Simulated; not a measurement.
**AlHS (singlet): from Hartree-Fock to the top rungs at scale of all distances = 1.123, 6-31G**

Aim: climb from Hartree-Fock through coupled cluster and multireference methods for AlHS (singlet) at one geometry and basis, and see what each rung misses.

The runs use an electronic-structure code, Gaussian basis; 6-31G, core rule «outside noble gas», up to 10 orbitals frozen.

To be run: UHF; CCSD(T) on RHF; BCCD(T) on RHF; CISD; CCSDT(Q) on RHF; CISDTQ; CCSDTQ on RHF; CASSCF and MRCISD+Q, 2 electrons in 2 orbitals; CASSCF and NEVPT2, 2 electrons in 2 orbitals; CASSCF and MRCISD+Q, 10 electrons in 9 orbitals; CASSCF and MRCISD+Q(relaxed), 10 electrons in 9 orbitals; CASSCF and NEVPT2, 10 electrons in 9 orbitals; Full CI.

19 further runs of the same task are left out: 16 that didn't finish, 3 set aside as unsound or not needed. Runs told in other sessions of the task aren't counted.

### Step 1. The geometry

The geometry derives from a PBE0/def2-TZVP stationary point (not a proven minimum). All distances are scaled together.

3 atoms, charge 0, spin multiplicity 1.

Atoms are counted from 1 here; the program's logs count them from 0.

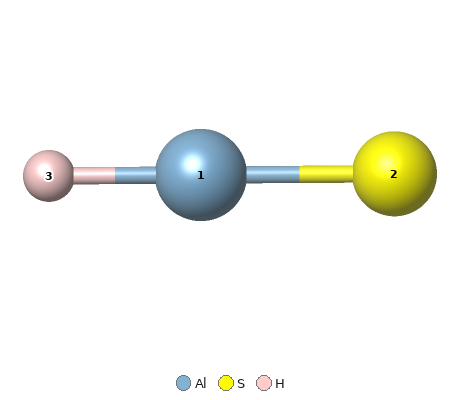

The structure; aluminium light blue, sulfur yellow, hydrogen pink; atoms are numbered from 1 in the order of the file.

In the tables R marks a restricted determinant and U an unrestricted one; 'valence' is the active space of 10 electrons in 9 orbitals; 'pair' is the active space of 2 electrons in 2 orbitals; energies count from the table's Hartree-Fock row.

### Step 2. UHF

The input, in.yaml:

```yaml
crystal:
  periodic: [false, false, false]
  atoms:
    - {symbol: Al, position_ang: [0.000000, 0.000000, 0.160701]}
    - {symbol: S, position_ang: [0.000000, 0.000000, -2.083951]}
    - {symbol: H, position_ang: [0.000000, 0.000000, 1.923250]}
basis:
  gaussian: {orbitals: 6-31G}
magnetization: {spin_polarized: true, initial_magnetization: 0}
hamiltonian: {xc: hf}
output: {orbitals: {seedname: orbitals}}
```

On the command line:

```bash
dft run in.yaml --threads 1 --pin off --events-out ev --progress --plain --max-ram 2393MiB
```

What it wrote:

```text
Functional definition: HF
  name "HF"
  cite "Fock, Z. Phys. 61, 126 (1930) doi:10.1007/BF01340294"
  parent pbe
  exchange = exact_x
  correlation = 0
310 factors; integrals over basis functions are off by at most 1.3e-4 eV
mean field evaluation 1: about -17411.1746 eV, gradient 1.6e1 eV
mean field evaluation 2: about -17411.1766 eV, gradient 1.6e1 eV
mean field evaluation 4: about -17413.8904 eV, gradient 1.2e0 eV
mean field evaluation 8: about -17413.9160 eV, gradient 1.5e-3 eV
mean field evaluation 16: about -17413.8732 eV, gradient 5.8e-1 eV
mean field evaluation 32: about -17413.8650 eV, gradient 6.2e-1 eV
mean field -17413.91595014 eV, -639.9496075914 hartree, gradient 1.3e-5 eV, S^2 0.000000; 0 other end points of the search recorded, 0 dependent functions left out
reference -17413.91595014 eV, -639.9496075914 hartree; 15, 15 occupied and 13, 13 virtual orbitals, 310 factors
Total energy: -17413.91595014 eV, -639.9496075914 hartree
```

It took 0.3 s on 1 thread of Intel Xeon at 2.60GHz, shared host.

From the report: ⟨S²⟩ of the determinant 0.000 (pure singlet: 0.00).

The unrestricted search falls back on the restricted solution.

### Step 3. CCSD(T) on RHF

in.yaml: that of step 2 with these lines changed.

```diff
@@ -8,4 +8,3 @@
   gaussian: {orbitals: 6-31G}
-magnetization: {spin_polarized: true, initial_magnetization: 0}
-hamiltonian: {xc: hf}
-output: {orbitals: {seedname: orbitals}}
+magnetization: {spin_polarized: false}
+correlation: {method: ccsd_t, electrons: outside_noble_gas}
```

Launched as before.

What it wrote (excerpt; [...] marks lines left out):

```text
Functional definition: HF
  name "HF"
  cite "Fock, Z. Phys. 61, 126 (1930) doi:10.1007/BF01340294"
  parent pbe
[...]
310 factors; integrals over basis functions are off by at most 1.3e-4 eV
[...]
mean field -17413.91595014 eV, -639.9496075914 hartree, gradient 5.4e-6 eV, S^2 0.000000; 0 other end points of the search recorded, 0 dependent functions left out
10 core orbitals not correlated: weight in the atoms' cores, before any rotation towards them, 1.000 or more for the frozen orbitals, at most 0.000 for the correlated occupied ones
reference -17413.91595014 eV, -639.9496075914 hartree; 5, 5 occupied and 13, 13 virtual orbitals, 310 factors
second order -2.64240500 eV of doubles, -0.00000000 eV of singles
cycle   1  -2.76038327 eV  change   -1.2e-1 eV  update   1.4e-1
[...]
cycle  11  -3.10568916 eV  change   -8.1e-7 eV  update   3.6e-6
perturbative correction -0.16477048 eV, -0.0060552034 hartree
Total energy: -17417.18640978 eV, -640.0697947663 hartree
```

Run time: 0.27 s. Hardware: 1 thread of Intel Xeon at 2.60GHz, shared host.

From the report: correlation -3.2705 eV; T1 0.046; largest double amplitude 0.08.

### Step 4. BCCD(T) on RHF

in.yaml: that of step 3 with these lines changed.

```diff
@@ -9,2 +9,2 @@
 magnetization: {spin_polarized: false}
-correlation: {method: ccsd_t, electrons: outside_noble_gas}
+correlation: {method: bccd_t, electrons: outside_noble_gas}
```

Launched as before.

What it wrote (excerpt; [...] marks lines left out):

```text
Functional definition: HF
  name "HF"
  cite "Fock, Z. Phys. 61, 126 (1930) doi:10.1007/BF01340294"
  parent pbe
[...]
310 factors; integrals over basis functions are off by at most 1.3e-4 eV
[...]
mean field -17413.91595014 eV, -639.9496075914 hartree, gradient 5.4e-6 eV, S^2 0.000000; 0 other end points of the search recorded, 0 dependent functions left out
10 core orbitals not correlated: weight in the atoms' cores, before any rotation towards them, 1.000 or more for the frozen orbitals, at most 0.000 for the correlated occupied ones
reference -17413.91595014 eV, -639.9496075914 hartree; 5, 5 occupied and 13, 13 virtual orbitals, 310 factors
second order -2.64240500 eV of doubles, -0.00000000 eV of singles
cycle   1  -2.72980195 eV  change   -8.7e-2 eV  update   1.4e-1
[...]
cycle  12  -3.03838498 eV  change   -1.1e-6 eV  update   2.5e-6
perturbative correction -0.23990500 eV, -0.0088163460 hartree
Total energy: -17417.19424011 eV, -640.0700825259 hartree
```

It took 0.33 s on 1 thread of Intel Xeon at 2.60GHz, shared host.

From the report: correlation -3.2783 eV; largest double amplitude 0.08.

### Step 5. CISD

in.yaml: that of step 4 with these lines changed.

```diff
@@ -8,3 +8,2 @@
   gaussian: {orbitals: 6-31G}
-magnetization: {spin_polarized: false}
-correlation: {method: bccd_t, electrons: outside_noble_gas}
+correlation: {active_space: {ras: {orbitals: [5, 0, 13], electrons: 10, max_holes: 2, max_particles: 2}, fixed_orbitals: true}}
```

The command is unchanged.

What it wrote:

```text
Functional definition: HF
  name "HF"
  cite "Fock, Z. Phys. 61, 126 (1930) doi:10.1007/BF01340294"
  parent pbe
  exchange = exact_x
  correlation = 0
310 factors; integrals over basis functions are off by at most 1.3e-4 eV
mean field evaluation 1: about -17411.1746 eV, gradient 2.3e1 eV
mean field evaluation 2: about -17411.1766 eV, gradient 2.3e1 eV
mean field evaluation 4: about -17413.8904 eV, gradient 1.6e0 eV
mean field evaluation 8: about -17413.9157 eV, gradient 1.1e-1 eV
mean field -17413.91595014 eV, -639.9496075914 hartree, gradient 5.4e-6 eV, S^2 0.000000; 0 other end points of the search recorded, 0 dependent functions left out
reference -17413.91595014 eV, -639.9496075914 hartree; 15, 15 occupied and 13, 13 virtual orbitals, 310 factors
state -17416.82296789 eV, -640.0564385233 hartree
Total energy: -17416.82296789 eV, -640.0564385233 hartree
```

It took 0.45 s on 1 thread of Intel Xeon at 2.60GHz, shared host.

From the report: 1,764 determinants.

### Step 6. CCSDT(Q) on RHF

in.yaml: that of step 5 with these lines changed.

```diff
@@ -8,2 +8,3 @@
   gaussian: {orbitals: 6-31G}
-correlation: {active_space: {ras: {orbitals: [5, 0, 13], electrons: 10, max_holes: 2, max_particles: 2}, fixed_orbitals: true}}
+magnetization: {spin_polarized: false}
+correlation: {method: ccsdt_q, electrons: outside_noble_gas}
```

The command is unchanged.

What it wrote (excerpt; [...] marks lines left out):

```text
Functional definition: HF
  name "HF"
  cite "Fock, Z. Phys. 61, 126 (1930) doi:10.1007/BF01340294"
  parent pbe
[...]
546 factors; integrals over basis functions are off by at most 8.3e-8 eV
[...]
mean field -17413.91605467 eV, -639.9496114327 hartree, gradient 3.2e-6 eV, S^2 0.000000; 0 other end points of the search recorded, 0 dependent functions left out
10 core orbitals not correlated: weight in the atoms' cores, before any rotation towards them, 1.000 or more for the frozen orbitals, at most 0.000 for the correlated occupied ones
reference -17413.91605467 eV, -639.9496114327 hartree; 5, 5 occupied and 13, 13 virtual orbitals, 546 factors
second order -2.64244066 eV of doubles, -0.00000000 eV of singles
cycle   1  -2.76038551 eV  change   -1.2e-1 eV  update   1.6e-1
[...]
cycle  17  -3.31494874 eV  change   -2.4e-7 eV  update   1.9e-7
perturbative correction -0.01125281 eV, -0.0004135333 hartree
Total energy: -17417.24225622 eV, -640.0718470852 hartree
```

Wall time 0.99 s (1 thread of Intel Xeon at 2.60GHz, shared host).

From the report: correlation -3.3262 eV; T1 0.044; largest double amplitude 0.09.

### Step 7. CISDTQ

in.yaml: that of step 6 with these lines changed.

```diff
@@ -8,3 +8,2 @@
   gaussian: {orbitals: 6-31G}
-magnetization: {spin_polarized: false}
-correlation: {method: ccsdt_q, electrons: outside_noble_gas}
+correlation: {active_space: {ras: {orbitals: [5, 0, 13], electrons: 10, max_holes: 4, max_particles: 4}, fixed_orbitals: true}}
```

Same command.

What it wrote:

```text
Functional definition: HF
  name "HF"
  cite "Fock, Z. Phys. 61, 126 (1930) doi:10.1007/BF01340294"
  parent pbe
  exchange = exact_x
  correlation = 0
310 factors; integrals over basis functions are off by at most 1.3e-4 eV
mean field evaluation 1: about -17411.1746 eV, gradient 2.3e1 eV
mean field evaluation 2: about -17411.1766 eV, gradient 2.3e1 eV
mean field evaluation 4: about -17413.8904 eV, gradient 1.6e0 eV
mean field evaluation 8: about -17413.9157 eV, gradient 1.1e-1 eV
mean field -17413.91595014 eV, -639.9496075914 hartree, gradient 5.4e-6 eV, S^2 0.000000; 0 other end points of the search recorded, 0 dependent functions left out
reference -17413.91595014 eV, -639.9496075914 hartree; 15, 15 occupied and 13, 13 virtual orbitals, 310 factors
state -17417.20063302 eV, -640.0703174609 hartree
Total energy: -17417.20063302 eV, -640.0703174609 hartree
```

It took 2.4 s on 1 thread of Intel Xeon at 2.60GHz, shared host.

From the report: 276,306 determinants.

### Step 8. CCSDTQ on RHF

in.yaml: that of step 7 with these lines changed.

```diff
@@ -8,2 +8,3 @@
   gaussian: {orbitals: 6-31G}
-correlation: {active_space: {ras: {orbitals: [5, 0, 13], electrons: 10, max_holes: 4, max_particles: 4}, fixed_orbitals: true}}
+magnetization: {spin_polarized: false}
+correlation: {method: ccsdtq, electrons: outside_noble_gas}
```

Launched as before.

What it wrote (excerpt; [...] marks lines left out):

```text
Functional definition: HF
  name "HF"
  cite "Fock, Z. Phys. 61, 126 (1930) doi:10.1007/BF01340294"
  parent pbe
[...]
546 factors; integrals over basis functions are off by at most 8.3e-8 eV
[...]
mean field -17413.91605467 eV, -639.9496114327 hartree, gradient 3.2e-6 eV, S^2 0.000000; 0 other end points of the search recorded, 0 dependent functions left out
10 core orbitals not correlated: weight in the atoms' cores, before any rotation towards them, 1.000 or more for the frozen orbitals, at most 0.000 for the correlated occupied ones
reference -17413.91605467 eV, -639.9496114327 hartree; 5, 5 occupied and 13, 13 virtual orbitals, 546 factors
second order -2.64244066 eV of doubles, -0.00000000 eV of singles
cycle   1  -2.76038537 eV  change   -1.2e-1 eV  update   1.6e-1
[...]
cycle  18  -3.32001030 eV  change   -1.8e-7 eV  update   5.6e-7
Total energy: -17417.23606496 eV, -640.0716195608 hartree
```

It took 9 s on 1 thread of Intel Xeon at 2.60GHz, shared host.

From the report: correlation -3.3200 eV; T1 0.042; largest double amplitude 0.09.

### Step 9. CASSCF and MRCISD+Q, 2 electrons in 2 orbitals

in.yaml: that of step 8 with these lines changed.

```diff
@@ -8,3 +8,2 @@
   gaussian: {orbitals: 6-31G}
-magnetization: {spin_polarized: false}
-correlation: {method: ccsdtq, electrons: outside_noble_gas}
+correlation: {method: fic_mrcisd_q, electrons: outside_noble_gas, active_space: {window: {electrons: 2, orbitals: 2}}}
```

Launched as before.

What it wrote (excerpt; [...] marks lines left out):

```text
Functional definition: HF
  name "HF"
  cite "Fock, Z. Phys. 61, 126 (1930) doi:10.1007/BF01340294"
  parent pbe
[...]
310 factors; integrals over basis functions are off by at most 1.3e-4 eV
[...]
mean field -17413.91595014 eV, -639.9496075914 hartree, gradient 5.4e-6 eV, S^2 0.000000; 0 other end points of the search recorded, 0 dependent functions left out
reference -17413.91595014 eV, -639.9496075914 hartree; 15, 15 occupied and 13, 13 virtual orbitals, 310 factors
state -17414.44277141 eV, -639.9689679160 hartree
contracted CI cycle   1: correlation 0.00000000 eV, 0.0000000000 hartree, residual 9.67e0 eV
contracted CI cycle   2: correlation -2.19735249 eV, -0.0807512146 hartree, residual 2.27e0 eV
contracted CI cycle   3: correlation -2.42254292 eV, -0.0890268101 hartree, residual 1.17e0 eV
[...]
contracted CI cycle   4: correlation -2.55498467 eV, -0.0938939546 hartree, residual 3.95e-1 eV
contracted CI cycle   5: correlation -2.55999770 eV, -0.0940781801 hartree, residual 1.26e-1 eV
contracted CI cycle   6: correlation -2.56053621 eV, -0.0940979700 hartree, residual 4.55e-2 eV
contracted CI cycle   7: correlation -2.56060690 eV, -0.0941005681 hartree, residual 1.67e-2 eV
contracted CI cycle   8: correlation -2.56061683 eV, -0.0941009329 hartree, residual 5.99e-3 eV
contracted CI cycle   9: correlation -2.56061824 eV, -0.0941009845 hartree, residual 2.73e-3 eV
contracted CI cycle  10: correlation -2.56061860 eV, -0.0941009979 hartree, residual 1.37e-3 eV
contracted CI cycle  11: correlation -2.56061868 eV, -0.0941010008 hartree, residual 6.38e-4 eV
state -17414.31489471 eV, -639.9642685342 hartree; corrected -17417.15315396 eV, -640.0685726377 hartree
state -17414.44277141 eV, -639.9689679160 hartree; corrected -17417.18213358 eV, -640.0696376191 hartree
[...]
Total energy: -17417.18213358 eV, -640.0696376191 hartree
```

It took 1.3 s on 1 thread of Intel Xeon at 2.60GHz, shared host.

From the report: 4 determinants; active occupations 1.96, 0.04.

### Step 10. CASSCF and NEVPT2, 2 electrons in 2 orbitals

in.yaml: that of step 9 with these lines changed.

```diff
@@ -8,2 +8,2 @@
   gaussian: {orbitals: 6-31G}
-correlation: {method: fic_mrcisd_q, electrons: outside_noble_gas, active_space: {window: {electrons: 2, orbitals: 2}}}
+correlation: {method: sc_nevpt2, electrons: outside_noble_gas, active_space: {window: {electrons: 2, orbitals: 2}}}
```

Launched as before.

What it wrote (excerpt; [...] marks lines left out):

```text
Functional definition: HF
  name "HF"
  cite "Fock, Z. Phys. 61, 126 (1930) doi:10.1007/BF01340294"
  parent pbe
[...]
310 factors; integrals over basis functions are off by at most 1.3e-4 eV
[...]
mean field -17413.91595014 eV, -639.9496075914 hartree, gradient 5.4e-6 eV, S^2 0.000000; 0 other end points of the search recorded, 0 dependent functions left out
reference -17413.91595014 eV, -639.9496075914 hartree; 15, 15 occupied and 13, 13 virtual orbitals, 310 factors
state -17414.44277141 eV, -639.9689679160 hartree
state -17414.44277141 eV, -639.9689679160 hartree; corrected -17416.59963941 eV, -640.0482313532 hartree
state -17414.31489471 eV, -639.9642685342 hartree
state -17414.31489471 eV, -639.9642685342 hartree; corrected -17416.56337605 eV, -640.0468986992 hartree
state -17414.44277141 eV, -639.9689679160 hartree; corrected -17416.59963941 eV, -640.0482313532 hartree
[...]
Total energy: -17416.59963941 eV, -640.0482313532 hartree
```

Wall time 1 s (1 thread of Intel Xeon at 2.60GHz, shared host).

From the report: 4 determinants; active occupations 1.96, 0.04.

### Step 11. CASSCF and MRCISD+Q, 10 electrons in 9 orbitals

in.yaml: that of step 10 with these lines changed.

```diff
@@ -8,2 +8,2 @@
   gaussian: {orbitals: 6-31G}
-correlation: {method: sc_nevpt2, electrons: outside_noble_gas, active_space: {window: {electrons: 2, orbitals: 2}}}
+correlation: {method: fic_mrcisd_q, electrons: outside_noble_gas, active_space: {window: {electrons: 10, orbitals: 9}, shells: [{species: Al, l: s, shell: 3}, {species: Al, l: p, shell: 3}, {species: H, l: s, shell: 1}, {species: S, l: s, shell: 3}, {species: S, l: p, shell: 3}]}}
```

Launched as before.

What it wrote (excerpt; [...] marks lines left out):

```text
Functional definition: HF
  name "HF"
  cite "Fock, Z. Phys. 61, 126 (1930) doi:10.1007/BF01340294"
  parent pbe
[...]
546 factors; integrals over basis functions are off by at most 8.3e-8 eV
[...]
mean field -17413.91605467 eV, -639.9496114327 hartree, gradient 3.2e-6 eV, S^2 0.000000; 0 other end points of the search recorded, 0 dependent functions left out
reference -17413.91605467 eV, -639.9496114327 hartree; 15, 15 occupied and 13, 13 virtual orbitals, 546 factors
state -17416.35846107 eV, -640.0393682127 hartree
contracted CI cycle   1: correlation 0.00000000 eV, 0.0000000000 hartree, residual 6.02e0 eV
contracted CI cycle   2: correlation -0.79975121 eV, -0.0293903148 hartree, residual 1.34e0 eV
contracted CI cycle   3: correlation -0.83975971 eV, -0.0308606001 hartree, residual 3.22e-1 eV
contracted CI cycle   4: correlation -0.84198795 eV, -0.0309424865 hartree, residual 8.14e-2 eV
contracted CI cycle   5: correlation -0.84212553 eV, -0.0309475426 hartree, residual 2.20e-2 eV
contracted CI cycle   6: correlation -0.84213560 eV, -0.0309479125 hartree, residual 5.81e-3 eV
contracted CI cycle   7: correlation -0.84213632 eV, -0.0309479389 hartree, residual 1.36e-3 eV
state -17416.35846107 eV, -640.0393682127 hartree; corrected -17417.21945282 eV, -640.0710090756 hartree
Total energy: -17417.21945282 eV, -640.0710090756 hartree
Checks for a lower state left out: starts, orbital_swaps
```

Run time: 4.8 s. Hardware: 1 thread of Intel Xeon at 2.60GHz, shared host; peak memory 0.34 GiB.

From the report: 4,076 determinants; active occupations 2.00, 1.96, 1.95, 1.95, 1.93, 0.08, 0.06, 0.06, 0.02.

### Step 12. CASSCF and MRCISD+Q(relaxed), 10 electrons in 9 orbitals

The input, in.yaml:

```yaml
crystal:
  periodic: [false, false, false]
  atoms:
    - {symbol: Al, position_ang: [0.000000, 0.000000, 0.160701]}
    - {symbol: S, position_ang: [0.000000, 0.000000, -2.083951]}
    - {symbol: H, position_ang: [0.000000, 0.000000, 1.923250]}
basis:
  gaussian: {orbitals: 6-31G}
correlation: {method: fic_mrcisd_q_relaxed, electrons: outside_noble_gas, active_space: {window: {electrons: 10, orbitals: 9}, shells: [{species: Al, l: s, shell: 3}, {species: Al, l: p, shell: 3}, {species: H, l: s, shell: 1}, {species: S, l: s, shell: 3}, {species: S, l: p, shell: 3}]}}
```

The command is unchanged.

What it wrote (excerpt; [...] marks lines left out):

```text
Functional definition: HF
  name "HF"
  cite "Fock, Z. Phys. 61, 126 (1930) doi:10.1007/BF01340294"
  parent pbe
[...]
546 factors; integrals over basis functions are off by at most 8.3e-8 eV
[...]
mean field -17413.91605467 eV, -639.9496114327 hartree, gradient 3.2e-6 eV, S^2 0.000000; 0 other end points of the search recorded, 0 dependent functions left out
reference -17413.91605467 eV, -639.9496114327 hartree; 15, 15 occupied and 13, 13 virtual orbitals, 546 factors
state -17416.35846107 eV, -640.0393682127 hartree
contracted CI cycle   1: correlation 0.00000000 eV, 0.0000000000 hartree, residual 6.02e0 eV
contracted CI cycle   2: correlation -0.79975121 eV, -0.0293903148 hartree, residual 1.45e0 eV
contracted CI cycle   3: correlation -0.84693882 eV, -0.0311244275 hartree, residual 4.89e-1 eV
contracted CI cycle   4: correlation -0.85208507 eV, -0.0313135489 hartree, residual 2.07e-1 eV
contracted CI cycle   5: correlation -0.85288631 eV, -0.0313429938 hartree, residual 1.15e-1 eV
contracted CI cycle   6: correlation -0.85316350 eV, -0.0313531805 hartree, residual 6.44e-2 eV
contracted CI cycle   7: correlation -0.85324483 eV, -0.0313561691 hartree, residual 2.96e-2 eV
contracted CI cycle   8: correlation -0.85326316 eV, -0.0313568428 hartree, residual 1.66e-2 eV
contracted CI cycle   9: correlation -0.85326810 eV, -0.0313570244 hartree, residual 8.11e-3 eV
contracted CI cycle  10: correlation -0.85326940 eV, -0.0313570721 hartree, residual 4.82e-3 eV
contracted CI cycle  11: correlation -0.85326990 eV, -0.0313570904 hartree, residual 2.59e-3 eV
contracted CI cycle  12: correlation -0.85327007 eV, -0.0313570967 hartree, residual 1.53e-3 eV
state -17416.35846107 eV, -640.0393682127 hartree; corrected -17417.23146425 eV, -640.0714504876 hartree
Total energy: -17417.23146425 eV, -640.0714504876 hartree
Checks for a lower state left out: starts, orbital_swaps
```

Run time: 6 s. Hardware: 1 thread of Intel Xeon at 2.60GHz, shared host; peak memory 0.34 GiB.

From the report: 4,076 determinants; active occupations 2.00, 1.96, 1.95, 1.95, 1.93, 0.08, 0.06, 0.06, 0.02.

### Step 13. CASSCF and NEVPT2, 10 electrons in 9 orbitals

The input, in.yaml:

```yaml
crystal:
  periodic: [false, false, false]
  atoms:
    - {symbol: Al, position_ang: [0.000000, 0.000000, 0.160701]}
    - {symbol: S, position_ang: [0.000000, 0.000000, -2.083951]}
    - {symbol: H, position_ang: [0.000000, 0.000000, 1.923250]}
basis:
  gaussian: {orbitals: 6-31G}
correlation: {method: sc_nevpt2, electrons: outside_noble_gas, active_space: {window: {electrons: 10, orbitals: 9}, shells: [{species: Al, l: s, shell: 3}, {species: Al, l: p, shell: 3}, {species: H, l: s, shell: 1}, {species: S, l: s, shell: 3}, {species: S, l: p, shell: 3}]}}
```

Same command.

What it wrote:

```text
Functional definition: HF
  name "HF"
  cite "Fock, Z. Phys. 61, 126 (1930) doi:10.1007/BF01340294"
  parent pbe
  exchange = exact_x
  correlation = 0
546 factors; integrals over basis functions are off by at most 8.3e-8 eV
mean field evaluation 1: about -17411.1760 eV, gradient 2.3e1 eV
mean field evaluation 2: about -17411.1774 eV, gradient 2.3e1 eV
mean field evaluation 4: about -17413.8909 eV, gradient 1.6e0 eV
mean field evaluation 8: about -17413.9158 eV, gradient 1.1e-1 eV
mean field -17413.91605467 eV, -639.9496114327 hartree, gradient 3.2e-6 eV, S^2 0.000000; 0 other end points of the search recorded, 0 dependent functions left out
reference -17413.91605467 eV, -639.9496114327 hartree; 15, 15 occupied and 13, 13 virtual orbitals, 546 factors
state -17416.35846107 eV, -640.0393682127 hartree
state -17416.35846107 eV, -640.0393682127 hartree; corrected -17416.98163025 eV, -640.0622692576 hartree
Total energy: -17416.98163025 eV, -640.0622692576 hartree
Checks for a lower state left out: starts, orbital_swaps
```

Run time: 3.2 s. Hardware: 1 thread of Intel Xeon at 2.60GHz, shared host.

From the report: 4,076 determinants; active occupations 2.00, 1.96, 1.95, 1.95, 1.93, 0.08, 0.06, 0.06, 0.02.

(Continued in part 2 of 2.)
